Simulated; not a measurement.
# Angle-resolved view of trilayer T-MgBr2

Wanted: the bands by layer, the work function or ionisation potential, and valence spectra of trilayer T-MgBr2.

Method: DFT, PBEsol, plane-wave PAW, default files, scalar-relativistic.

## (1) Starting point

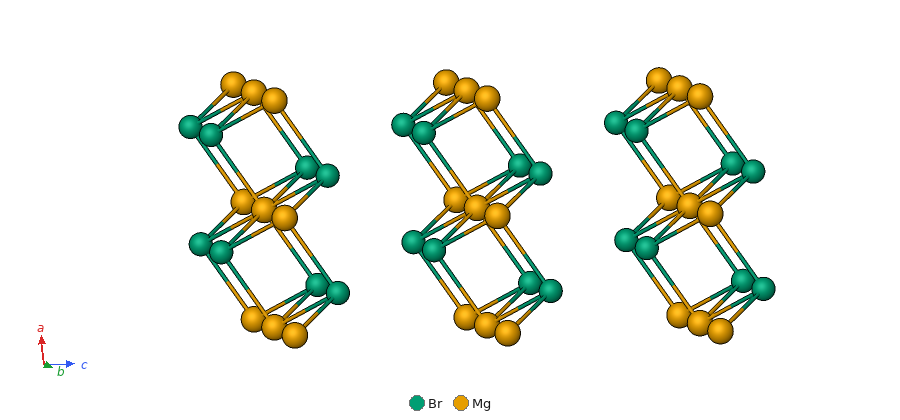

Start, viewed from the side, with the c axis across the page; bromine teal, magnesium orange. 2×2×1 cells are drawn. Some periodic images of atoms are drawn too.

The cell holds 9 atoms: 6 Br and 3 Mg. Its edges and angles: a = 3.810 Å, b = 3.810 Å, c = 30.650 Å, α = 90.0°, β = 90.0°, γ = 120.0°. It derives from MgBr2. How the cell was made: sheets cut from a layered crystal; 3 sheets. Regions: L1, 1 atom (1 Br); L2, 1 atom (1 Mg); L3, 1 atom (1 Br); mid, 1 atom (1 Mg); rest, 5 atoms (4 Br and 1 Mg). Vacuum lies along c.

## (2) Relaxation

The cut or typed positions aren't at rest, and spectra shift with geometry, so the relaxation comes first. A dispersion term is on, which sets the spacing of the sheets.

Contents of input.yaml:

```yaml
crystal:
  lattice:
    - [3.81, 0.0, 0.0]
    - [-1.905, 3.299556788, 0.0]
    - [0.0, 0.0, 30.65]
  atoms:
    - { symbol: Br, position: [0.333333333, 0.666666667, 0.755301794] }
    - { symbol: Mg, position: [0.0, 0.0, 0.704241436] }
    - { symbol: Br, position: [0.666666667, 0.333333333, 0.653181077] }
    - { symbol: Br, position: [0.333333333, 0.666666667, 0.551060359] }
    - { symbol: Mg, position: [0.0, 0.0, 0.5] }
    - { symbol: Br, position: [0.666666667, 0.333333333, 0.448939641] }
    - { symbol: Br, position: [0.333333333, 0.666666667, 0.346818923] }
    - { symbol: Mg, position: [0.0, 0.0, 0.295758564] }
    - { symbol: Br, position: [0.666666667, 0.333333333, 0.244698206] }
kpoints:
  mp_grid: { grid: [6, 6, 1] }
scf:
  occupations: { method: fermi_dirac, width: 0.02 }
  n_extra_bands: 9
hamiltonian:
  xc: pbesol
  pseudopotentials: { kind: paw }
  dispersion: d3bj
output:
  forces: true
  write_potential: true
  volumetric_format: []
relax:
  f_tol: 0.03
  max_steps: 45
  cell: { fix: [c, alpha, beta] }
```

Run with:

```bash
dft run input.yaml --threads 4 --pin off --max-ram 12288MiB --backend cpu --events-out ev --progress --plain --runs-dir out
```

Numbers of over 12 decimals in the logs are rounded to 6 here.

The log of the run:

```text
scf.n_extra_bands = 9 over 36 filled bands (N_el = 72.0): the run solves 45 bands
Engine: dft, x86_64-unknown-linux-gnu
Pseudopotentials: kind: paw
Pseudopotential: Br, paw, valence charge 7, recommended cutoff 420 eV (normal), Br.paw
Pseudopotential: Mg, paw, valence charge 10, recommended cutoff 420 eV (normal), Mg.paw
Functional definition: PBEsol
  exchange = pbesol_x
  correlation = pbesol_c
Crystal: 9 atoms, lattice volume = 385.311 Å³
Basis set: ecut = 420 eV, 7519 PW (Γ), exchange–correlation on 54×54×432 points (8 copies of the dense FFT grid, shifted against one another)
Bands: 45, of which v1, the nominal top of the filled ones, is band 36 counted from 1 (35 counted from 0)
Symmetry: 12 space group operations
Space group: P-3m1 (ITA 164), of the structure as read, at distance tolerance 7.3e-5 Å
k-points: 7 of 36
Non-local potential: Br, projectors of the file, l = 0: 2, l = 1: 2, l = 2: 2
Non-local potential: Mg, projectors of the file, l = 0: 3, l = 1: 2, l = 2: 1
PAW form: soft (Blöchl's): semilocal exchange-correlation on the pseudo side does not see the compensation charge
PAW frozen core: Br, regenerated for the run's functional, and the local potential with it (the file was generated under x = pbe(κ = 0.804, μ = 0.219515), c = pbe(β = 0.066725))
PAW frozen core: Mg, regenerated for the run's functional, and the local potential with it (the file was generated under x = pbe(κ = 0.804, μ = 0.219515), c = pbe(β = 0.066725))
PAW one-centre angular grid: Br, 110 points (default); XC on 64 Gauss nodes
PAW one-centre angular grid: Mg, 110 points (default); XC on 64 Gauss nodes
Initial density: superposition of atomic densities (neutral atoms: chi_scale 0, normalization atom), corrected by the library's trained network
Initial wavefunctions: pseudopotential atomic-orbital guess
Functional: x = pbesol(κ = 0.804, μ = 0.123457), c = pbesol(β = 0.046)
SCF iter   1: F=—  HF=-22170.255246 eV  |F-HF|=—  |Δ(HF+E_count)|=         —  Δρ=1.59e-3  dr2=1.15e-2  ethr=1.77e-3  ⟨swp⟩=12.9  Hψ=1856  notcnv=0
preconditioner: auto → Resta (q_TF=auto, 2.063 Å⁻¹)  ε∞=2.4  [insulator: Δε(μ)=4.304 eV  Ē_g=11.161 eV  σ=0.020 eV  W_gap=1.00  n_scr=62 (ndim 8)  ℏωp=13.1 eV  f_vac=0.389  D(μ)=0.00/eV (n_scr^D=0)  ε∞_Penn≈2.4  vacuum switching on, ρ_ref=9.0e-3 e/Å³]
SCF iter   2: F=—  HF=-22170.254148 eV  |F-HF|=—  |Δ(HF+E_count)|=   1.10e-3  Δρ=8.13e-4  dr2=3.42e-3  ethr=1.59e-5  ⟨swp⟩=3.6  Hψ=770  notcnv=0  defer=19
SCF iter   3: F=—  HF=-22170.254176 eV  |F-HF|=—  |Δ(HF+E_count)|=   2.79e-5  Δρ=2.54e-4  dr2=6.76e-4  ethr=4.75e-6  ⟨swp⟩=2.3  Hψ=488  notcnv=0  defer=19
SCF iter   4: F=—  HF=-22170.254027 eV  |F-HF|=—  |Δ(HF+E_count)|=   1.48e-4  Δρ=9.62e-5  dr2=3.95e-5  ethr=9.39e-7  ⟨swp⟩=2.0  Hψ=435  notcnv=0  defer=19
SCF iter   5: F=—  HF=-22170.254158 eV  |F-HF|=—  |Δ(HF+E_count)|=   1.30e-4  Δρ=2.08e-5  dr2=5.47e-6  ethr=5.48e-8  ⟨swp⟩=2.0  Hψ=437  notcnv=0  defer=19
SCF iter   6: F=—  HF=-22170.254157 eV  |F-HF|=—  |Δ(HF+E_count)|=   2.09e-7  Δρ=7.27e-6  dr2=4.40e-7  ethr=7.60e-9  ⟨swp⟩=2.0  Hψ=413  notcnv=0  defer=19
SCF iter   7: F=-22170.254158 eV  HF=-22170.254158 eV  |F-HF|=3.29e-8  |Δ(HF+E_count)|=   2.09e-7  Δρ=2.18e-6  dr2=1.91e-8  ethr=1.39e-10  ⟨swp⟩=10.6  Hψ=2321  notcnv=0
SCF 1 converged in 7 iterations: F = -22170.254158 eV  dr2 = 1.91e-8
  greatest PAW one-centre occupation: 1.000 electrons in one spin orbital (limit 2), on the Mg atom at site 4 (counted from 0), in its partial waves of l = 0
relax step   1: F+E_penalty+E_count = -22170.25415772 eV  Δ(F+E_penalty+E_count) = +0.000e0 eV  max|allowed force component| = 3.921e-1 eV/Å  Δτ_max = 0.0000 Å  P = -1.327 GPa  Ω = 385.311 Å³  fix = [c, alpha, beta]  reactions: c -1.668 GPa  (7 SCF iters, dr2 threshold 1.00e-7 eV, accepted)
Crystal: 9 atoms, lattice volume = 383.272 Å³
Basis set: ecut = 420 eV, 7483 PW (Γ), exchange–correlation on 54×54×432 points (8 copies of the dense FFT grid, shifted against one another)
Initial density: handed on by an earlier stage of this run
Initial wavefunctions: those handed on with the density
iter 1 solved again at ethr=1.39e-4 eV; its pass at ethr=3.10e-3 eV (dr2=1.00e-1 eV) is discarded
SCF iter   1: F=—  HF=-22170.310433 eV  |F-HF|=—  |Δ(HF+E_count)|=         —  Δρ=3.69e-3  dr2=1.17e-1  ethr=1.39e-4  ⟨swp⟩=3.1  Hψ=1788  notcnv=0
eigensolver tolerance schedule calibrated: the retry pair's looser diagonalisation under-reported the residual by θ = 0.15 (0.11/decade); ethr = c·dr2/N_el runs at the constant in force after the calibration composes with the one it found (an armed cap, an earlier calibration), c = 8.6e-2
preconditioner: auto → Resta (q_TF=auto, 2.065 Å⁻¹)  ε∞=2.3  [insulator: Δε(μ)=4.661 eV  Ē_g=11.511 eV  σ=0.020 eV  W_gap=1.00  n_scr=62 (ndim 8)  ℏωp=13.1 eV  f_vac=0.403  D(μ)=0.00/eV (n_scr^D=0)  ε∞_Penn≈2.3  vacuum switching on, ρ_ref=9.6e-3 e/Å³]
SCF iter   2: F=—  HF=-22170.280902 eV  |F-HF|=—  |Δ(HF+E_count)|=   2.95e-2  Δρ=1.66e-3  dr2=1.22e-2  ethr=1.39e-4  ⟨swp⟩=3.7  Hψ=527  notcnv=0
SCF iter   3: F=—  HF=-22170.278551 eV  |F-HF|=—  |Δ(HF+E_count)|=   2.35e-3  Δρ=5.28e-4  dr2=1.12e-3  ethr=1.46e-5  ⟨swp⟩=2.9  Hψ=531  notcnv=0
SCF iter   4: F=—  HF=-22170.278513 eV  |F-HF|=—  |Δ(HF+E_count)|=   3.71e-5  Δρ=8.29e-5  dr2=6.34e-5  ethr=1.33e-6  ⟨swp⟩=2.0  Hψ=443  notcnv=0
SCF iter   5: F=—  HF=-22170.278670 eV  |F-HF|=—  |Δ(HF+E_count)|=   1.57e-4  Δρ=3.52e-5  dr2=1.07e-5  ethr=7.55e-8  ⟨swp⟩=2.0  Hψ=468  notcnv=0
SCF iter   6: F=-22170.278671 eV  HF=-22170.278671 eV  |F-HF|=6.90e-8  |Δ(HF+E_count)|=   7.80e-7  Δρ=1.02e-5  dr2=4.89e-7  ethr=1.07e-9  ⟨swp⟩=9.9  Hψ=2666  notcnv=0
SCF 2 converged in 6 iterations: F = -22170.278671 eV  dr2 = 4.89e-7
relax step   2: F+E_penalty+E_count = -22170.27867099 eV  Δ(F+E_penalty+E_count) = -2.451e-2 eV  max|allowed force component| = 4.027e-1 eV/Å  Δτ_max = 0.1916 Å  P = +0.489 GPa  Ω = 383.272 Å³  energy of the carried Pulay correction = +1.112e-4 eV  fix = [c, alpha, beta]  reactions: c +0.988 GPa  (6 SCF iters, dr2 threshold 9.00e-7 eV, accepted)
Crystal: 9 atoms, lattice volume = 378.598 Å³
Basis set: ecut = 420 eV, 7375 PW (Γ), exchange–correlation on 54×54×432 points (8 copies of the dense FFT grid, shifted against one another)
iter 1 solved again at ethr=7.75e-5 eV; its pass at ethr=3.10e-3 eV (dr2=5.58e-2 eV) is discarded
SCF iter   1: F=—  HF=-22170.361507 eV  |F-HF|=—  |Δ(HF+E_count)|=         —  Δρ=3.40e-3  dr2=5.02e-2  ethr=7.75e-5  ⟨swp⟩=3.0  Hψ=1837  notcnv=0
preconditioner: auto → Resta (q_TF=auto, 2.069 Å⁻¹)  ε∞=2.3  [insulator: Δε(μ)=4.589 eV  Ē_g=11.435 eV  σ=0.020 eV  W_gap=1.00  n_scr=62 (ndim 8)  ℏωp=13.2 eV  f_vac=0.403  D(μ)=0.00/eV (n_scr^D=0)  ε∞_Penn≈2.3  vacuum switching on, ρ_ref=9.5e-3 e/Å³]
SCF iter   2: F=—  HF=-22170.355973 eV  |F-HF|=—  |Δ(HF+E_count)|=   5.53e-3  Δρ=1.75e-3  dr2=1.02e-2  ethr=6.97e-5  ⟨swp⟩=3.0  Hψ=455  notcnv=0
SCF iter   3: F=—  HF=-22170.356411 eV  |F-HF|=—  |Δ(HF+E_count)|=   4.37e-4  Δρ=4.82e-4  dr2=1.04e-3  ethr=1.41e-5  ⟨swp⟩=3.1  Hψ=522  notcnv=0
SCF iter   4: F=—  HF=-22170.356521 eV  |F-HF|=—  |Δ(HF+E_count)|=   1.10e-4  Δρ=9.61e-5  dr2=6.00e-5  ethr=1.45e-6  ⟨swp⟩=2.0  Hψ=468  notcnv=0
SCF iter   5: F=—  HF=-22170.356663 eV  |F-HF|=—  |Δ(HF+E_count)|=   1.42e-4  Δρ=3.75e-5  dr2=3.64e-6  ethr=8.34e-8  ⟨swp⟩=2.0  Hψ=454  notcnv=0
SCF iter   6: F=-22170.356665 eV  HF=-22170.356665 eV  |F-HF|=3.93e-8  |Δ(HF+E_count)|=   1.51e-6  Δρ=4.75e-6  dr2=9.79e-8  ethr=1.25e-9  ⟨swp⟩=11.0  Hψ=2506  notcnv=0
SCF 3 converged in 6 iterations: F = -22170.356665 eV  dr2 = 9.79e-8
relax step   3: F+E_penalty+E_count = -22170.35666482 eV  Δ(F+E_penalty+E_count) = -7.799e-2 eV  max|allowed force component| = 4.600e-2 eV/Å  Δτ_max = 0.1917 Å  P = -0.102 GPa  Ω = 378.598 Å³  energy of the carried Pulay correction = +3.685e-4 eV  fix = [c, alpha, beta]  reactions: c -0.066 GPa  (6 SCF iters, dr2 threshold 9.00e-7 eV, accepted)
Crystal: 9 atoms, lattice volume = 377.775 Å³
iter 1 solved again at ethr=8.51e-7 eV; its pass at ethr=3.10e-3 eV (dr2=6.13e-4 eV) is discarded
SCF iter   1: F=—  HF=-22170.357394 eV  |F-HF|=—  |Δ(HF+E_count)|=         —  Δρ=3.89e-4  dr2=6.45e-4  ethr=8.51e-7  ⟨swp⟩=3.0  Hψ=1667  notcnv=0
preconditioner: auto → Resta (q_TF=auto, 2.070 Å⁻¹)  ε∞=2.3  [insulator: Δε(μ)=4.598 eV  Ē_g=11.433 eV  σ=0.020 eV  W_gap=1.00  n_scr=62 (ndim 8)  ℏωp=13.2 eV  f_vac=0.403  D(μ)=0.00/eV (n_scr^D=0)  ε∞_Penn≈2.3  vacuum switching on, ρ_ref=9.5e-3 e/Å³]
SCF iter   2: F=—  HF=-22170.357335 eV  |F-HF|=—  |Δ(HF+E_count)|=   5.91e-5  Δρ=1.94e-4  dr2=1.15e-4  ethr=8.51e-7  ⟨swp⟩=1.9  Hψ=376  notcnv=0
SCF iter   3: F=—  HF=-22170.357469 eV  |F-HF|=—  |Δ(HF+E_count)|=   1.33e-4  Δρ=6.48e-5  dr2=1.65e-5  ethr=1.60e-7  ⟨swp⟩=2.1  Hψ=505  notcnv=0
SCF iter   4: F=—  HF=-22170.357470 eV  |F-HF|=—  |Δ(HF+E_count)|=   1.04e-6  Δρ=9.03e-6  dr2=4.07e-7  ethr=2.30e-8  ⟨swp⟩=2.1  Hψ=433  notcnv=0
SCF iter   5: F=-22170.357470 eV  HF=-22170.357470 eV  |F-HF|=1.08e-8  |Δ(HF+E_count)|=   6.94e-9  Δρ=3.33e-6  dr2=2.63e-8  ethr=1.84e-10  ⟨swp⟩=10.9  Hψ=2394  notcnv=0
SCF 4 converged in 5 iterations: F = -22170.357470 eV  dr2 = 2.63e-8
relax step   4: F+E_penalty+E_count = -22170.35746956 eV  Δ(F+E_penalty+E_count) = -8.047e-4 eV  max|allowed force component| = 3.866e-3 eV/Å  Δτ_max = 0.0162 Å  P = -0.031 GPa  Ω = 377.775 Å³  energy of the carried Pulay correction = +4.141e-4 eV  fix = [c, alpha, beta]  reactions: c -0.014 GPa  (5 SCF iters, dr2 threshold 1.32e-7 eV, accepted)
Initial wavefunctions: pseudopotential atomic-orbital guess (no wavefunctions were taken with the density)
iter 1 solved again at ethr=5.43e-6 eV; its pass at ethr=3.10e-3 eV (dr2=3.91e-3 eV) is discarded
SCF iter   1: F=—  HF=-22170.356891 eV  |F-HF|=—  |Δ(HF+E_count)|=         —  Δρ=1.43e-5  dr2=1.88e-7  ethr=5.43e-6  ⟨swp⟩=3.9  Hψ=2661  notcnv=0
eigensolver tolerance schedule: the retry pair's looser diagonalisation over-reported the residual by 20823.44 of it (diagonalisation noise at an unbounded share of the residual, at the tolerance the schedule requests for it); recorded, not acted on — ethr = c·dr2/N_el stays at c = 1.0e-1
preconditioner: auto → Resta (q_TF=auto, 2.070 Å⁻¹)  ε∞=2.3  [insulator: Δε(μ)=4.598 eV  Ē_g=11.434 eV  σ=0.020 eV  W_gap=1.00  n_scr=62 (ndim 8)  ℏωp=13.2 eV  f_vac=0.403  D(μ)=0.00/eV (n_scr^D=0)  ε∞_Penn≈2.3  vacuum switching on, ρ_ref=9.5e-3 e/Å³]
SCF iter   2: F=—  HF=-22170.357031 eV  |F-HF|=—  |Δ(HF+E_count)|=   1.40e-4  Δρ=6.01e-6  dr2=7.67e-8  ethr=2.61e-10  ⟨swp⟩=4.4  Hψ=956  notcnv=0
SCF iter   3: F=—  HF=-22170.357031 eV  |F-HF|=—  |Δ(HF+E_count)|=   2.84e-8  Δρ=3.64e-6  dr2=1.49e-8  ethr=1.07e-10  ⟨swp⟩=2.3  Hψ=434  notcnv=0
SCF iter   4: F=—  HF=-22170.357031 eV  |F-HF|=—  |Δ(HF+E_count)|=   2.75e-8  Δρ=5.31e-7  dr2=6.67e-10  ethr=2.06e-11  ⟨swp⟩=2.0  Hψ=477  notcnv=0
SCF iter   5: F=—  HF=-22170.357031 eV  |F-HF|=—  |Δ(HF+E_count)|=  1.53e-10  Δρ=2.16e-7  dr2=1.75e-10  ethr=1.00e-12  ⟨swp⟩=2.0  Hψ=458  notcnv=0
SCF iter   6: F=-22170.357031 eV  HF=-22170.357031 eV  |F-HF|=0.00e0  |Δ(HF+E_count)|=  4.00e-11  Δρ=1.00e-7  dr2=2.79e-11  ethr=1.00e-12  ⟨swp⟩=10.0  Hψ=1736  notcnv=0
SCF 5 converged in 6 iterations: F = -22170.357031 eV  dr2 = 2.79e-11
relax step   5: F+E_penalty+E_count = -22170.35703108 eV  Δ(F+E_penalty+E_count) = +4.385e-4 eV  max|allowed force component| = 3.795e-3 eV/Å  Δτ_max = 0.0000 Å  P = -0.030 GPa  Ω = 377.775 Å³  fix = [c, alpha, beta]  reactions: c -0.013 GPa  stress off target by 3.86e-2 GPa on what of the cell is left free  SCF on the basis re-selected at this cell (its energy is not comparable with the rows above)  (6 SCF iters)
basis re-selected at this cell: Δ(F+E_penalty+E_count) = +4.385e-4 eV, ΔP = +0.001 GPa vs the last step (what re-selecting the basis moved, of the pressure what is left beyond the Pulay correction that the steps carried, after the strain that the cell walked since its last selection, with what the two solves' SCF thresholds leave and, on support functions, any second-order correction that the steps lacked; it is no m [...]
SCF converged after 6 iterations
Free energy (F): -22170.357031 eV
Harris-Foulkes:  -22170.357031 eV  (|F-HF|=0.00e0)
Internal energy: -22170.357031 eV  (E = F + TS)
E sigma→0 (E₀):  -22170.357031 eV
Fermi energy:    1.260470 eV
--- Per-component energies (eV) ---
  E_band       = -1466.417314
  E_kinetic    = 1034.758649
  E_local      = -41536.760635  (includes V_loc(G=0)·N_el)
  E_nonlocal   = 712.533781
  E_hartree    = 19607.699255
  E_xc         = -1659.458130
  E_vxc        = -740.111317  (∫ρ·V_xc dr)
  E_paw        = -14061.834589  (= ΣΔE_a)
  E_vpaw       = -152.236287  (= ΣTr[D̂ρ^β])
  E_aug_tail   = -0.000016  (compensation charges beyond the density's cutoff)
  E_ewald      = 13733.849684
  E_disp       = -1.875239  (pairwise vdW)
  E_core_change = 0.730209  (= ΣΔE_core)
  E_smearing   = -0.000000  (= −TS)
  E_closure    = -0.000000  (closes the sum)
  Σ components = -22170.357031   (vs F -22170.357031, Δ=0.00e0)
--- Forces (eV/Å), atoms counted from 1 ---
  atom   1  Br    -0.00000000     0.00000000     0.00154619
  atom   2  Mg     0.00000000     0.00000000    -0.00379527
  atom   3  Br     0.00000000    -0.00000000     0.00168491
  atom   4  Br    -0.00000000     0.00000000    -0.00230961
  atom   5  Mg     0.00000000    -0.00000000     0.00000000
  atom   6  Br    -0.00000000    -0.00000000     0.00230961
  atom   7  Br     0.00000000     0.00000000    -0.00168491
  atom   8  Mg    -0.00000000    -0.00000000     0.00379527
  atom   9  Br    -0.00000000    -0.00000000    -0.00154619
  max |Σ_I F_I| component: 3.70e-17 eV/Å
--- Stress (GPa, compression-positive) ---
       -0.038590       0.000000      -0.000000
        0.000000      -0.038590      -0.000000
       -0.000000      -0.000000      -0.012642
  P = ⅓ Tr σ = -0.0299 GPa (-0.299 kbar)
--- Band table (eV; the first three rows and the last of 7) ---
  k-point 0: bands = [... 32 lower, -1.0830, -1.0745, -1.0533, -1.0533, 3.5447, 3.9404, 4.4674, 4.9080, ... 5 higher]
  k-point 1: bands = [... 32 lower, -1.2734, -1.1885, -1.1357, -1.0817, 4.5837, 4.7808, 5.0836, 5.7779, ... 5 higher]
  k-point 2: bands = [... 32 lower, -1.5206, -1.4345, -1.4272, -1.3556, 4.6092, 4.8152, 4.9509, 5.3819, ... 5 higher]
  k-point 6: bands = [... 32 lower, -1.8303, -1.8303, -1.5631, -1.5631, 4.9067, 5.2874, 5.6999, 6.4776, ... 5 higher]
--- Relaxed structure (4 steps of the walk, 4 accepted, 1 SCFs on fresh bases) ---
  F+E_penalty+E_count = -22170.35703108 eV   max|allowed force component| = 3.795e-3 eV/Å   (the final SCF, on the basis selected at the relaxed cell)
  cell:  # Å, volume = 377.7750 Å³
    - [3.772559, 0.0, 0]
    - [-1.886279, 3.267132, 0]
    - [0, 0, 30.65]
  atoms:
    - { symbol: Br, position: [0.333333, 0.666667, 0.747426] }
    - { symbol: Mg, position: [-3.66590945744745e-18, 0, 0.698085] }
    - { symbol: Br, position: [0.666667, 0.333333, 0.648914] }
    - { symbol: Br, position: [0.333333, 0.666667, 0.549100] }
    - { symbol: Mg, position: [0, 0, 0.5] }
    - { symbol: Br, position: [0.666667, 0.333333, 0.450900] }
    - { symbol: Br, position: [0.333333, 0.666667, 0.351086] }
    - { symbol: Mg, position: [3.66590945744745e-18, 0, 0.301915] }
    - { symbol: Br, position: [0.666667, 0.333333, 0.252574] }
```

Elapsed: 5.9 s, on 4 threads of AMD EPYC 9R14 (Zen 4), shared host; peak memory 0.86 GiB; 21 s of CPU time.

Relaxation path:

| step | energy less that of the first step (eV) | largest force component (eV/Å) | pressure (GPa) | volume (Å³) |
| --- | --- | --- | --- | --- |
| 1 | 0.0000 | 0.3921 | -1.33 | 385.31 |
| 2 | -0.0245 | 0.4027 | 0.49 | 383.27 |
| 3 | -0.1025 | 0.0460 | -0.10 | 378.60 |
| 4 | -0.1033 | 0.0039 | -0.03 | 377.77 |
| 5* | -0.1029 | 0.0038 | -0.03 | 377.77 |

Relaxation steps marked * repeat the geometry before them on a plane-wave basis chosen anew for their cell, so energy and pressure can jump there.

The run keeps the 12 symmetry operations that it works with, so distortions that break them were not tested.

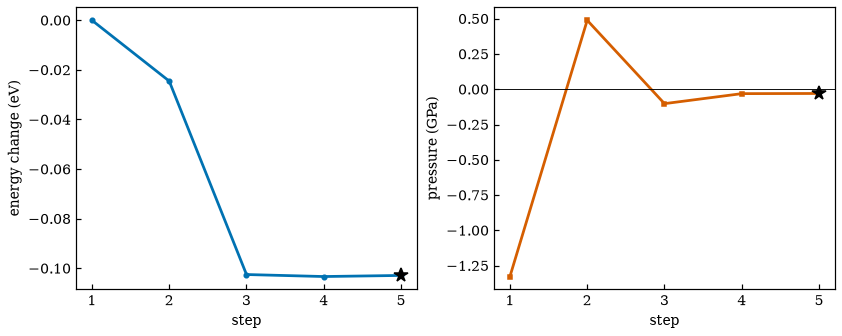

Energy and pressure along the relaxation. Stars mark steps on a basis chosen anew.

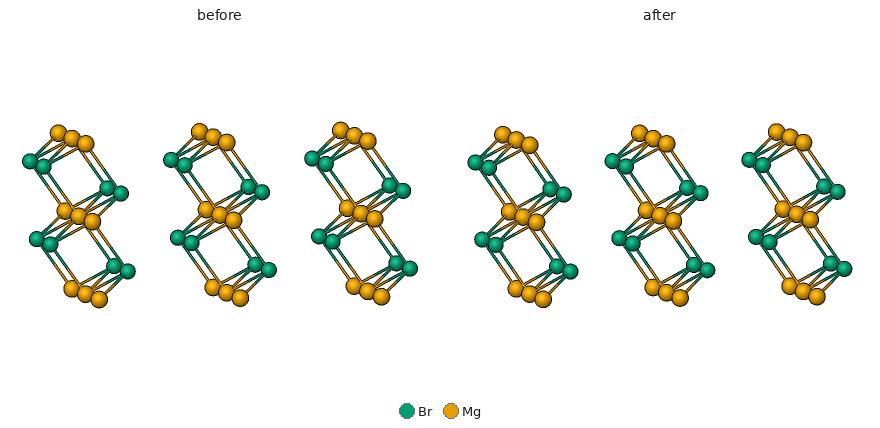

Before and after, at one scale.

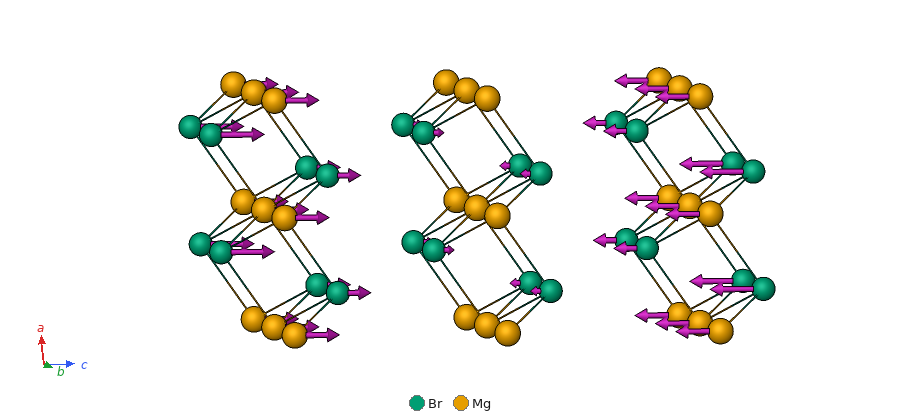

Displacements in the relaxation, exaggerated, measured against the changing cell; the longest in the cell stands for 0.24 Å. 2×2×1 cells are drawn. Some periodic images of atoms are drawn too.

```csv
cell as run,before,after,change
a (Å),3.810,3.773,-1.0 %
b (Å),3.810,3.773,-1.0 %
```

The atoms that moved most (Å, along periodic axes as changes of fractional coordinates times the final cell, across vacuum about the mean position):

| atom | dx | dy | dz | length |
| --- | --- | --- | --- | --- |
| Br9 | 0.000 | 0.000 | 0.241 | 0.241 |
| Br1 | 0.000 | 0.000 | -0.241 | 0.241 |
| Mg8 | 0.000 | 0.000 | 0.189 | 0.189 |
| Mg2 | 0.000 | 0.000 | -0.189 | 0.189 |
| Br7 | 0.000 | 0.000 | 0.131 | 0.131 |
| Br3 | 0.000 | 0.000 | -0.131 | 0.131 |
| Br6 | 0.000 | 0.000 | 0.060 | 0.060 |
| Br4 | 0.000 | 0.000 | -0.060 | 0.060 |

This step gave:

```yaml
free_energy: -22170.3570 eV
fermi_energy: 1.260 eV
symmetry_operations: 12
pressure: -0.02994 GPa
gap_on_the_k_mesh: 4.598 eV
ionisation_potential_upper_face: 7.262 eV
upper_vacuum_level_less_the_lowest_empty_level_kohn_sham_affinity: 2.664 eV
ionisation_potential_lower_face: 7.262 eV
```

The relaxation ends with a largest force component of 0.0038 eV/Å.

(Continued in part 2 of 2.)

[Logs are printed without paths, hosts, clocks, repeated set-up lines and the standing remarks that a program may print on its own settings, such as how far it seeks lower states.]

[Hosts, paths, dates, database ids (printed as entryN), source tags and the programs' standing remarks are cut or masked in the printed files.]

[Maps of the electrostatic potential energy from the program leave out the sawtooth potential of an applied field or a dipole correction, so their vacuum need not be flat; work functions include it.]
